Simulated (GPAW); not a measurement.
CaSi2 (R-3m), Si K edge of atom 2, with 3 Si at 2.41 Å (pyramidal, site symmetry 3m). Method: GPAW, LDA, excited-electron core hole (neutral cell), 12-atom cell with 6.9 Å between holes, 4×4×4 k points, dipole transitions, Gaussian full width 0.9 eV up to 4 eV, rising linearly to 3.5 eV at 25 eV.

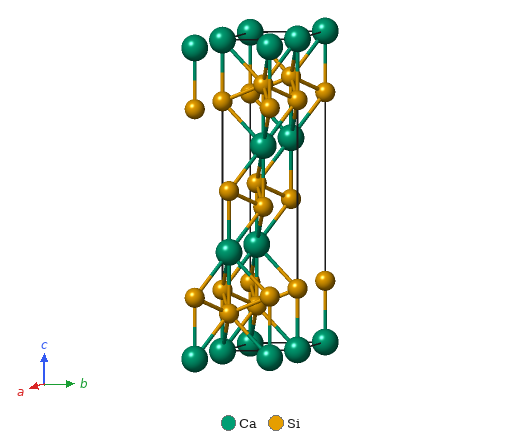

The structure (calcium teal, silicon orange). 2×1×1 conventional cells are drawn. Some periodic images of atoms are drawn too.

```xyz
3
Lattice="1.9191 1.1080 5.2785 -1.9191 1.1080 5.2785 0.0000 -2.2160 5.2785" Properties=species:S:1:pos:R:3 pbc="T T T"
Ca    0.0000    0.0000    0.0000
Si    0.0000    0.0000    3.1171
Si    0.0000    0.0000   12.7185
```

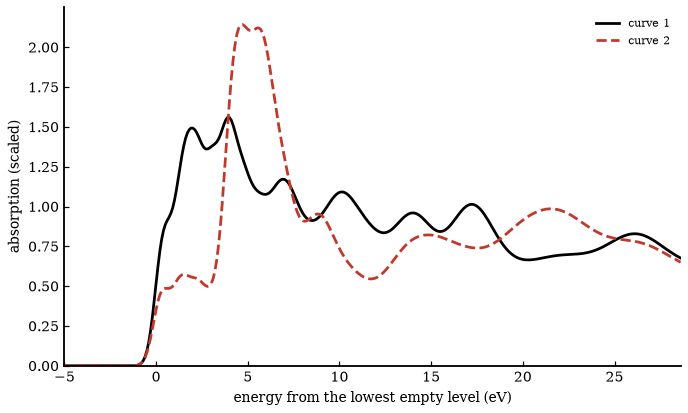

Energy from the lowest empty level; a common scale on which the isotropic spectrum has a mean of 1 over the first 20 eV.

Q: The curves are for the electric vector along different Cartesian axes of the cell as given, averaged over the symmetry-equivalent atoms. Which is which?

Curve 1: along x (⊥ c) (the other in-plane axis gives the same curve within 3 %), main maxima 2.0 eV (1.49), 3.9 eV (1.56) and 6.9 eV (1.17). Curve 2: along z (c), main maxima 1.5 eV (0.57), 4.7 eV (2.14), 8.8 eV (0.95) and 21.5 eV (0.99). A K edge sees empty p states on the absorber. Each direction probes the empty orbitals that point along it. The mesh is coarse (0.26 Å⁻¹ between points), so small maxima may be mesh ripples. The structure is a computed Materials Project entry and may be a hypothetical form.

What the underlying runs cost (GPAW, LDA, CaSi2, cutoff 430 eV), all on 4 MPI ranks of Arm Neoverse V2, shared host:

| run | atoms | k-mesh | spectrum's k-mesh | empty bands | core hole | wall time |
| --- | --- | --- | --- | --- | --- | --- |
| SCF | 3 | 8×8×8 | – | – | – | 20 s |
| core-level spectrum | 12 | 3×3×3 | 4×4×4 | 163 | XCH | 3.3 min |

[Banner, clock and machine lines of the logs are left out without a mark of their own.]

[Logs are printed without paths, hosts, clocks, repeated set-up lines and the standing remarks that a program may print on its own settings, such as how far it seeks lower states.]

[Hosts, paths, dates, database ids (printed as entryN), source tags and the programs' standing remarks are cut or masked in the printed files.]

[Lists of maxima count a maximum above −3 eV only where it reaches 4 % of the highest in the window and stands out from its surroundings by 2 % of it (1.5 % where it reaches 55 %); shoulders and weaker maxima are passed over, and of the rest the first, up to two pre-edge ones and the few strongest are named.]
